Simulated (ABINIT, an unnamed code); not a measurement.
# Excitons of KBr (Fm-3m): kernels and approximations, part 2 of 3

Aim: the absorption spectrum of KBr (Fm-3m) with electron-hole interaction, and what each part of the kernel does.

ABINIT 10.8.3 and the unnamed code; LDA and many-body steps on it, plane waves. Known limits of the many-body steps: not at the basis limit; no spin-orbit coupling; bindings not settled in the k mesh.

So far. Step 5 (Excitons): The lowest state lies at 5.665 eV, 1.053 eV under the direct gap. Step 6 (Triplet (no exchange term)): The lowest triplet lies at 5.631 eV; without spin-orbit coupling triplets are dark, so no spectrum is read.

## (7) Beyond Tamm-Dancoff

Level of this step: Bethe-Salpeter equation on LDA with a scissors shift, plane waves, norm-conserving pseudopotentials (ABINIT).

run.abi

```
acell 3*1.0 Angstrom
rprim 
  0.000000000000 3.300000000000 3.300000000000
  3.300000000000 -0.000000000000 3.300000000000
  3.300000000000 3.300000000000 0.000000000000
ntypat 2
znucl 19 35
natom 2
typat 1 2
xred 
  0.000000000000 0.000000000000 0.000000000000
  0.500000000000 0.500000000000 0.500000000000
pp_dirpath "pseudos"
pseudos "K.upf, Br.upf"
ecut 32
ngkpt 4 4 4
nshiftk 1
shiftk 0 0 0
kptopt 1
chksymbreak 0
istwfk *1
occopt 1
irdwfk 1
optdriver 99
bs_calctype 1
mbpt_sciss 2.686 eV
bs_loband 6
nband 10
bs_exchange_term 1
bs_coulomb_term 11
bs_coupling 1
bs_algorithm 1
bs_freq_mesh 0 11 0.1 eV
zcut 0.15 eV
ecuteps 4
ecutwfn 16
inclvkb 2
irdscr 1
indata_prefix "in"
outdata_prefix "out"
tmpdata_prefix "tmp"
```

The run is started by

```sh
> OMP_NUM_THREADS=1 mpirun -n 4 abinit run.abi > log
```

Numbers of over 12 decimals in the logs are rounded to 6 here.

Output:

```text
.Version 10.8.3 of ABINIT. v10.8.2 released Aug 2026.

 Symmetries : space group Fm -3 m (#225); Bravais cF (face-center cubic)
[... echo of the input left out ...]
== DATASET  1 ==================================================================
-   mpi_nproc: 4, omp_nthreads: 1 (-1 if OMP is not activated)

--- !DatasetInfo
iteration_state: {dtset: 1, }
dimensions: {natom: 2, nkpt: 8, mband: 10, nsppol: 1, nspinor: 1, nspden: 1, mpw: 1524, }
cutoff_energies: {ecut:  16.0, pawecutdg:  -1.0, }
electrons: {nelect:   1.60000000E+01, charge:   0.00000000E+00, occopt:   1.00000000E+00, tsmear:   1.00000000E-02, }

 Exciton: Calculation of dielectric properties by solving the Bethe-Salpeter equation
 in frequency domain and reciprocal space on a transitions basis set.
 Based on a program developed by L. Reining, V. Olevano, F. Sottile,
 S. Albrecht, and G. Onida. Incorporated in ABINIT by M. Giantomassi.

.Using double precision arithmetic ; gwpc =  8

[... cell and pseudopotentials left out ...]
--------------------------------------------------------------------------------

 ==== K-mesh for the wavefunctions ====
 Number of points in the irreducible wedge :     8
[... list of points left out ...]
 Together with 48 symmetry operations and time-reversal symmetry
 yields    64 points in the full Brillouin Zone.

 ==== Q-mesh for the screening function ====
 Number of points in the irreducible wedge :     8
[... list of points left out ...]
 Together with 48 symmetry operations and time-reversal symmetry
 yields    64 points in the full Brillouin Zone.

 vcoul_init : cutoff-mode = AUXILIARY_FUNCTION
 q-points for optical limit:   1
     1)      0.000010    0.000020    0.000030
 setmesh: FFT mesh size selected  =    24x   24x   24
[...]
q = (  1.146047  0.000000  0.000000) [r.l.u.]
 q = (  0.000000  1.146047  0.000000) [r.l.u.]
 q = (  0.000000  0.000000  1.146047) [r.l.u.]
 q = (  0.000000  0.992506  0.992506) [r.l.u.]
 q = (  0.992506  0.000000  0.992506) [r.l.u.]
 q = (  0.992506  0.992506  0.000000) [r.l.u.]
 Number of electrons calculated from density =   15.9975; Expected =   16.0000
 average of density, n =  0.032983
 r_s =    1.9344
 omega_plasma =   17.5185 [eV]

. Writing resonant excitonic Hamiltonian on file out_BSR; file size=   0.00 [Gb].
. Writing coupling excitonic Hamiltonian on file out_BSC; file size=   0.00 [Gb].
. Direct diagonalization of the full excitonic Hamiltonian, Matrix size= 768
. Using LAPACK sequential version to solve FHv = ev with H positive definite.
 First excitonic eigenvalue:    5.67 [eV].
 Last  excitonic eigenvalue:   11.04 [eV].

 GW  direct gap       6.72  0.00 [eV]
 EXC direct gap       5.67  0.00 [eV]
 EXC binding energy   1.05  0.00 [eV]

 Excitonic eigenvalues up to the GW energy gap [eV]
385 (  5.67  0.00)
386 (  5.67  0.00)
387 (  5.67  0.00)

 Macroscopic dielectric function:
 omega [eV] <KS_RPA_nlf>  <GW_RPA_nlf>  <BSE>
   0.0000   1.9217   0.0000   1.6461   0.0000   1.7855  -0.0000
   0.1000   1.9219   0.0007   1.6462   0.0002   1.7856   0.0005
   0.2000   1.9227   0.0015   1.6464   0.0005   1.7861   0.0009
[...]
0.8000   1.9378   0.0062   1.6513   0.0020   1.7956   0.0039
   0.9000   1.9422   0.0070   1.6527   0.0022   1.7984   0.0044

 Writing KS-RPA macroscopic dielectric function without local fields to file: out_RPA_NLF_MDF
 Writing GW-RPA macroscopic dielectric function without local fields to file: out_GW_NLF_MDF
 Writing EXC Macroscopic dielectric function to file: out_EXC_MDF

== END DATASET(S) ==============================================================
================================================================================

 -outvars: echo values of variables after computation  --------
           etotal      0.0000000000E+00
            nband          10
             nkpt           8
          spgroup         225
 [... the other variables as echoed above ...]

 Calculation completed.
```

This step gave:

| Quantity | Value |
| --- | --- |
| direct gap of the transition levels | 6.718 eV |
| transitions in the window | 384 |
| lowest state | 5.67 eV |
| binding of the lowest state below the direct gap | 1.048 eV |
| Coulomb term of one mesh cell | 0.9842 eV |

The binding is 1.1 times the screened Coulomb term of one mesh cell (0.98 eV), so it is not shown settled.

The lowest state lies at 5.670 eV, 1.048 eV under the direct gap.

The ε₂ has structure finer than the step of the table below, so its rows give means over 1 eV, whole bins alone (the curve runs from 0 to 10.9 eV). Peaks (eV: height): BSE 5.7: 3.07, 6.8: 5.17, 8.1: 3.15, 9.5: 1.98; no electron-hole interaction 6.7: 1.08, 8.2: 3.26, 9.4: 5.34, 10.4: 3.56; Kohn-Sham, no shift 4.0: 1.05, 5.7: 3.20, 6.7: 5.46, 7.7: 3.58.

Mean over the three Cartesian directions of q; broadening 0.15 eV; transition window only. Limits: finite bands, cutoff and mesh; no spin-orbit coupling; exciton not shown settled in the k mesh. The ε₂ by photon energy; means over each step:

| photon energy (eV) | BSE | no electron-hole interaction | Kohn-Sham, no shift |
| --- | --- | --- | --- |
| 1 | 0.00501 | 0.00250 | 0.00807 |
| 2 | 0.0116 | 0.00542 | 0.0204 |
| 3 | 0.0231 | 0.00948 | 0.0583 |
| 4 | 0.0528 | 0.0161 | 0.467 |
| 5 | 0.341 | 0.0305 | 0.772 |
| 6 | 1.39 | 0.118 | 2.32 |
| 7 | 2.42 | 0.476 | 3.38 |
| 8 | 2.42 | 1.67 | 1.85 |
| 9 | 1.49 | 2.85 | 0.153 |
| 10 | 0.679 | 2.86 | 0.0488 |

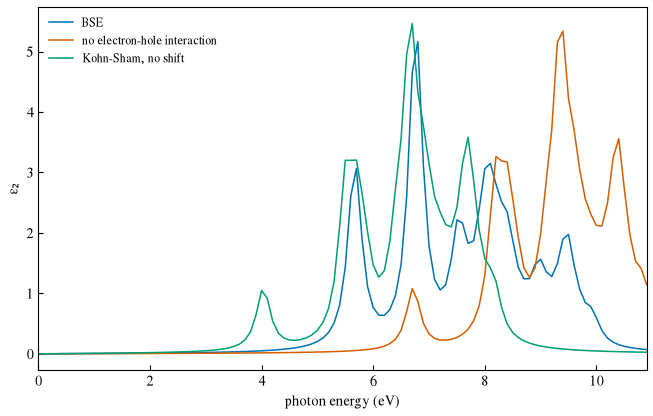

ε₂, plotted against photon energy.

## (8) RPA with local fields (no direct term)

Edit run.abi of step 7 so:

```diff
@@ -27,8 +27,8 @@
 bs_loband 6
-nband 10
+nband 14
 bs_exchange_term 1
-bs_coulomb_term 11
-bs_coupling 1
-bs_algorithm 1
-bs_freq_mesh 0 11 0.1 eV
+bs_coulomb_term 0
+bs_coupling 0
+bs_algorithm 2
+bs_freq_mesh 0 13 0.1 eV
 zcut 0.15 eV
@@ -38,2 +38,4 @@
 irdscr 1
+bs_haydock_niter 300
+bs_haydock_tol -0.02 0
 indata_prefix "in"
```

Output:

```text
.Version 10.8.3 of ABINIT. v10.8.2 released Aug 2026.

 Symmetries : space group Fm -3 m (#225); Bravais cF (face-center cubic)
[... echo of the input left out ...]
== DATASET  1 ==================================================================
-   mpi_nproc: 4, omp_nthreads: 1 (-1 if OMP is not activated)

--- !DatasetInfo
iteration_state: {dtset: 1, }
dimensions: {natom: 2, nkpt: 8, mband: 14, nsppol: 1, nspinor: 1, nspden: 1, mpw: 1524, }
cutoff_energies: {ecut:  16.0, pawecutdg:  -1.0, }
[...]
0.1000   2.4958   0.0009   2.0909   0.0003   2.0045   0.0003
   0.2000   2.4967   0.0019   2.0913   0.0007   2.0048   0.0005
[...]
0.8000   2.5159   0.0078   2.0980   0.0027   2.0103   0.0022
   0.9000   2.5215   0.0089   2.0999   0.0031   2.0119   0.0025

== END DATASET(S) ==============================================================
================================================================================

 -outvars: echo values of variables after computation  --------
           etotal      0.0000000000E+00
            nband          14
             nkpt           8
          spgroup         225
 [... the other variables as echoed above ...]

 Calculation completed.
```

Numbers from this step:

```
direct gap of the transition levels : 6.718 eV
transitions in the window           : 1152
```

The ε₂ has structure finer than the step of the table below, so its rows give means over 1 eV, whole bins alone (the curve runs from 0 to 13 eV). Peaks (eV: height): BSE 6.7: 0.982, 8.4: 2.65, 9.4: 3.51, 10.5: 2.66, 11.0: 2.12, 12.0: 3.23; no electron-hole interaction 6.7: 1.09, 8.2: 3.29, 9.4: 5.42, 10.4: 3.88, 10.9: 3.18, 11.8: 5.15; Kohn-Sham, no shift 4.0: 1.06, 5.7: 3.24, 6.7: 5.54, 7.7: 3.89, 8.2: 3.16, 9.1: 5.17.

Mean over the three Cartesian directions of q; broadening 0.15 eV; transition window only. Limits: finite bands, cutoff and mesh; no spin-orbit coupling. Table of ε₂ by photon energy; means over each step:

| photon energy (eV) | BSE | no electron-hole interaction | Kohn-Sham, no shift |
| --- | --- | --- | --- |
| 1 | 0.00282 | 0.00345 | 0.0101 |
| 2 | 0.00602 | 0.00741 | 0.0249 |
| 3 | 0.0103 | 0.0127 | 0.0660 |
| 4 | 0.0168 | 0.0209 | 0.480 |
| 5 | 0.0300 | 0.0375 | 0.794 |
| 6 | 0.107 | 0.128 | 2.36 |
| 7 | 0.428 | 0.492 | 3.56 |
| 8 | 1.23 | 1.70 | 2.88 |
| 9 | 1.76 | 2.90 | 3.68 |
| 10 | 2.34 | 3.12 | 2.63 |
| 11 | 1.68 | 2.66 | 0.684 |
| 12 | 2.22 | 3.76 | 0.126 |

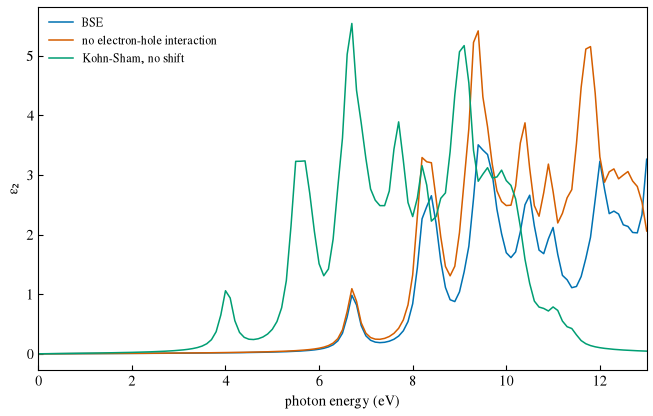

ε₂, plotted against photon energy.

## (9) Dielectric constant by perturbation theory

This step: unnamed code; DFT, LDA, linear response to an electric field, plane waves, PAW.

ε∞ sets how strongly the crystal screens. Perturbation theory gives it with local fields and without a sum over empty bands.

input.yaml

```yaml
crystal:
  lattice:
    - [0.0, 3.3, 3.3]
    - [3.3, 0.0, 3.3]
    - [3.3, 3.3, 0.0]
  atoms:
    - { symbol: K, position: [0.0, 0.0, 0.0] }
    - { symbol: Br, position: [0.5, 0.5, 0.5] }
kpoints:
  mp_grid: { grid: [6, 6, 6] }
hamiltonian:
  xc: lda
scf:
  occupations: { method: fixed }
dielectric: {}
```

The run is started by

```sh
> dft run input.yaml --threads 4 --pin off --max-ram 7372MiB --backend cpu --events-out ev --progress --plain --runs-dir out
```

Output:

```text
Engine: dft, x86_64-unknown-linux-gnu
Pseudopotentials: kind: paw
Pseudopotential: K, paw, valence charge 9, recommended cutoff 420 eV (normal), K.paw
Pseudopotential: Br, paw, valence charge 7, recommended cutoff 420 eV (normal), Br.paw
Functional definition: SPW92
  exchange = slater_x
  correlation = pw_c
Crystal: 2 atoms, lattice volume = 71.874 Å³
[...]
site 0:
         1.12487   -0.00000    0.00000
        -0.00000    1.12487    0.00000
         0.00000    0.00000    1.12487
    site 1:
        -1.12487    0.00000   -0.00000
         0.00000   -1.12487   -0.00000
        -0.00000   -0.00000   -1.12487
  Z* charge neutrality: 2.338e-4 e pre-enforcement
  solved inside a basis spanned on kpoints, on 6×6×6 k-points, its susceptibility summed on 10×10×10: ε∞ is read to err by 5.2e-3, Z* by 9.5e-3 e (field_mesh: kpoints solves on kpoints); Z* is corrected for what the basis lacks
[key lines of the parts left out:]
SCF converged after 8 iterations
Free energy (F): -4193.596833 eV
Fermi energy:    0.787098 eV
```

Elapsed: 4.2 s, on 4 threads; peak memory 0.47 GiB.

The field response gives a mean ε∞ of 2.63, which the model screening below takes as its input.

## (10) Model screening

This step: ABINIT 10.8.3; Bethe-Salpeter equation on LDA with a scissors shift, plane waves, norm-conserving pseudopotentials.

Edit run.abi of step 8 so:

```diff
@@ -29,3 +29,3 @@
 bs_exchange_term 1
-bs_coulomb_term 0
+bs_coulomb_term 21
 bs_coupling 0
@@ -37,3 +37,4 @@
 inclvkb 2
-irdscr 1
+mdf_epsinf 2.63
+irdden 1
 bs_haydock_niter 300
```

The run is started by

```sh
> OMP_NUM_THREADS=1 mpirun -n 4 abinit run.abi > log
```

Output:

```text
.Version 10.8.3 of ABINIT. v10.8.2 released Aug 2026.

 Symmetries : space group Fm -3 m (#225); Bravais cF (face-center cubic)
[... echo of the input left out ...]
== DATASET  1 ==================================================================
-   mpi_nproc: 4, omp_nthreads: 1 (-1 if OMP is not activated)

--- !DatasetInfo
iteration_state: {dtset: 1, }
dimensions: {natom: 2, nkpt: 8, mband: 14, nsppol: 1, nspinor: 1, nspden: 1, mpw: 1524, }
cutoff_energies: {ecut:  16.0, pawecutdg:  -1.0, }
[...]
0.1000   2.4958   0.0009   2.0909   0.0003   2.2645   0.0006
   0.2000   2.4967   0.0019   2.0913   0.0007   2.2651   0.0011
[...]
0.8000   2.5159   0.0078   2.0980   0.0027   2.2766   0.0046
   0.9000   2.5215   0.0089   2.0999   0.0031   2.2799   0.0053

== END DATASET(S) ==============================================================
================================================================================

 -outvars: echo values of variables after computation  --------
           etotal      0.0000000000E+00
            nband          14
             nkpt           8
          spgroup         225
 [... the other variables as echoed above ...]

 Calculation completed.
```

This step gave:

* direct gap of the transition levels: 6.718 eV
* transitions in the window: 1152
* Coulomb term of one mesh cell: 0.9366 eV

## (11) Empty states on the mesh, 4×4×4 mesh, 22 bands

This step: DFT, LDA, plane waves, norm-conserving pseudopotentials.

run.abi

```
acell 3*1.0 Angstrom
rprim 
  0.000000000000 3.300000000000 3.300000000000
  3.300000000000 -0.000000000000 3.300000000000
  3.300000000000 3.300000000000 0.000000000000
ntypat 2
znucl 19 35
natom 2
typat 1 2
xred 
  0.000000000000 0.000000000000 0.000000000000
  0.500000000000 0.500000000000 0.500000000000
pp_dirpath "pseudos"
pseudos "K.upf, Br.upf"
ecut 32
ngkpt 4 4 4
nshiftk 1
shiftk 0.11 0.21 0.31
kptopt 3
chksymbreak 0
iscf -2
irdden 1
istwfk *1
nband 22
nbdbuf 4
tolwfr 1e-09
nstep 60
prtvol 0
indata_prefix "in"
outdata_prefix "out"
tmpdata_prefix "tmp"
```

Output:

```text
.Version 10.8.3 of ABINIT. v10.8.2 released Aug 2026.

 Symmetries : space group Fm -3 m (#225); Bravais cF (face-center cubic)
[... echo of the input left out ...]
== DATASET  1 ==================================================================
-   mpi_nproc: 4, omp_nthreads: 1 (-1 if OMP is not activated)

--- !DatasetInfo
iteration_state: {dtset: 1, }
dimensions: {natom: 2, nkpt: 64, mband: 22, nsppol: 1, nspinor: 1, nspden: 1, mpw: 4221, }
cutoff_energies: {ecut:  32.0, pawecutdg:  -1.0, }
[...]
-1.01643   -0.46219   -0.41645   -0.41642   -0.41600   -0.01028   -0.00799   -0.00786
   0.14529    0.26024    0.26517    0.26617    0.29635    0.29805    0.41028    0.51959
   0.52318    0.53906    0.53994    0.56673    0.57208    0.62958
 prteigrs : prtvol=0 or 1, do not print more k-points.

== END DATASET(S) ==============================================================
================================================================================

 -outvars: echo values of variables after computation  --------
            nband          22
             nkpt          64
          spgroup         225
 [... the other variables as echoed above ...]

 Calculation completed.
```

This step gave:

- gap: 4.167 eV
- k of the valence top: 0.0275, 0.0525, 0.0775
- k of the conduction bottom: 0.0275, 0.0525, 0.0775
- least direct gap: 4.167 eV
- k points computed: 64
- lowest point of the top converged band, above the valence top: 13.03 eV

On this mesh the gap is 4.167 eV.

## (12) Shifted k mesh (4×4×4)

This step: Bethe-Salpeter equation on LDA with a scissors shift, plane waves, norm-conserving pseudopotentials.

Edit run.abi of step 11 so:

```diff
@@ -20,10 +20,23 @@
 chksymbreak 0
-iscf -2
+istwfk *1
+occopt 1
+irdwfk 1
+optdriver 99
+bs_calctype 1
+mbpt_sciss 2.686 eV
+bs_loband 6
+nband 14
+bs_exchange_term 1
+bs_coulomb_term 21
+bs_coupling 0
+bs_algorithm 2
+bs_freq_mesh 0 13 0.1 eV
+zcut 0.15 eV
+ecuteps 3
+ecutwfn 16
+inclvkb 2
+mdf_epsinf 2.63
 irdden 1
-istwfk *1
-nband 22
-nbdbuf 4
-tolwfr 1e-09
-nstep 60
-prtvol 0
+bs_haydock_niter 300
+bs_haydock_tol -0.02 0
 indata_prefix "in"
```

Output:

```text
.Version 10.8.3 of ABINIT. v10.8.2 released Aug 2026.

 Symmetries : space group Fm -3 m (#225); Bravais cF (face-center cubic)
[... echo of the input left out ...]
== DATASET  1 ==================================================================
-   mpi_nproc: 4, omp_nthreads: 1 (-1 if OMP is not activated)

--- !DatasetInfo
iteration_state: {dtset: 1, }
dimensions: {natom: 2, nkpt: 64, mband: 14, nsppol: 1, nspinor: 1, nspden: 1, mpw: 1491, }
cutoff_energies: {ecut:  16.0, pawecutdg:  -1.0, }
[...]
0.1000   2.4720   0.0009   2.0770   0.0003   2.3014   0.0006
   0.2000   2.4729   0.0018   2.0773   0.0006   2.3020   0.0012
[...]
0.8000   2.4910   0.0074   2.0838   0.0026   2.3144   0.0050
   0.9000   2.4963   0.0084   2.0857   0.0030   2.3179   0.0057

== END DATASET(S) ==============================================================
================================================================================

 -outvars: echo values of variables after computation  --------
           etotal      0.0000000000E+00
            nband          14
             nkpt          64
          spgroup         225
 [... the other variables as echoed above ...]

 Calculation completed.
```

This step gave:

* direct gap of the transition levels: 6.854 eV
* transitions in the window: 1152
* Coulomb term of one mesh cell: 0.9366 eV

The ε₂ has structure finer than the step of the table below, so its rows give means over 0.5 eV, whole bins alone (the curve runs from 0 to 13 eV). Peaks (eV: height): BSE 5.90: 2.97, 6.70: 4.57, 7.60: 3.87, 8.10: 3.48, 9.00: 2.31, 10.40: 4.80; no electron-hole interaction 9.30: 4.90, 11.70: 4.61; Kohn-Sham, no shift 6.60: 4.87, 9.00: 4.63.

Mean over the three Cartesian directions of q; broadening 0.15 eV; transition window only. Limits: finite bands, cutoff and mesh; no spin-orbit coupling; exciton not shown settled in the k mesh. ε₂ against photon energy; means over each step:

| photon energy (eV) | BSE | no electron-hole interaction | Kohn-Sham, no shift |
| --- | --- | --- | --- |
| 0.5 | 0.00309 | 0.00164 | 0.00455 |
| 1.0 | 0.00637 | 0.00332 | 0.00944 |
| 1.5 | 0.0100 | 0.00513 | 0.0152 |
| 2.0 | 0.0143 | 0.00713 | 0.0225 |
| 2.5 | 0.0198 | 0.00940 | 0.0329 |
| 3.0 | 0.0270 | 0.0121 | 0.0504 |
| 3.5 | 0.0374 | 0.0154 | 0.0947 |
| 4.0 | 0.0540 | 0.0197 | 0.428 |
| 4.5 | 0.0850 | 0.0254 | 0.392 |
| 5.0 | 0.164 | 0.0336 | 0.831 |
| 5.5 | 0.688 | 0.0470 | 1.64 |
| 6.0 | 1.91 | 0.0753 | 2.26 |
| 6.5 | 2.34 | 0.229 | 3.77 |
| 7.0 | 2.79 | 0.525 | 3.71 |
| 7.5 | 3.24 | 0.510 | 2.98 |
| 8.0 | 2.96 | 1.38 | 2.43 |
| 8.5 | 1.62 | 2.17 | 2.84 |
| 9.0 | 1.91 | 2.85 | 4.11 |
| 9.5 | 1.67 | 4.11 | 3.38 |
| 10.0 | 3.62 | 3.32 | 2.63 |
| 10.5 | 4.26 | 2.53 | 1.56 |
| 11.0 | 2.62 | 2.55 | 0.727 |
| 11.5 | 1.85 | 3.80 | 0.257 |
| 12.0 | 1.37 | 3.63 | 0.105 |
| 12.5 | 0.668 | 2.96 | 0.0636 |

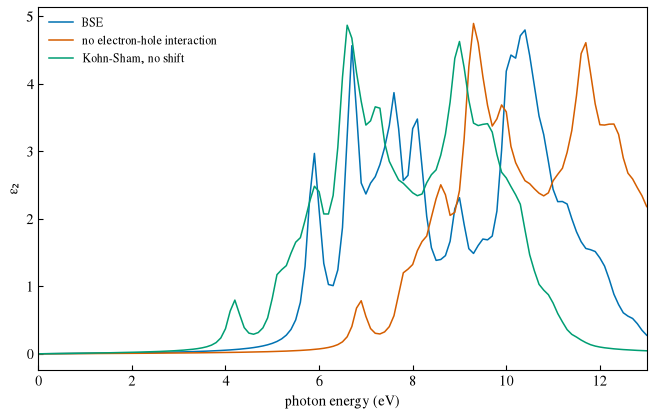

ε₂, plotted against photon energy.

[end of part 2 of 3]

[Paths, hosts, dates, memory and timing lines, banners, echoed tables and standing remarks are left out of the program output.]

[Logs are printed without paths, hosts, clocks, repeated set-up lines and the standing remarks that a program may print on its own settings, such as how far it seeks lower states.]

[Runs of the session that timed out or met a known fault of the program may be left out.]

[Hosts, paths, dates, database ids (printed as entryN), source tags and the programs' standing remarks are cut or masked in the printed files.]

[G0W0 gaps are taken among the corrected bands and points alone; a level outside them can change the order at an edge.]

[Where the unnamed code stands beside ABINIT at settings called matched, ABINIT's density can come from a denser mesh and the files from another edition; pairs whose starting gaps differed by over 0.03 eV were left out, so agreement reads better than it is.]
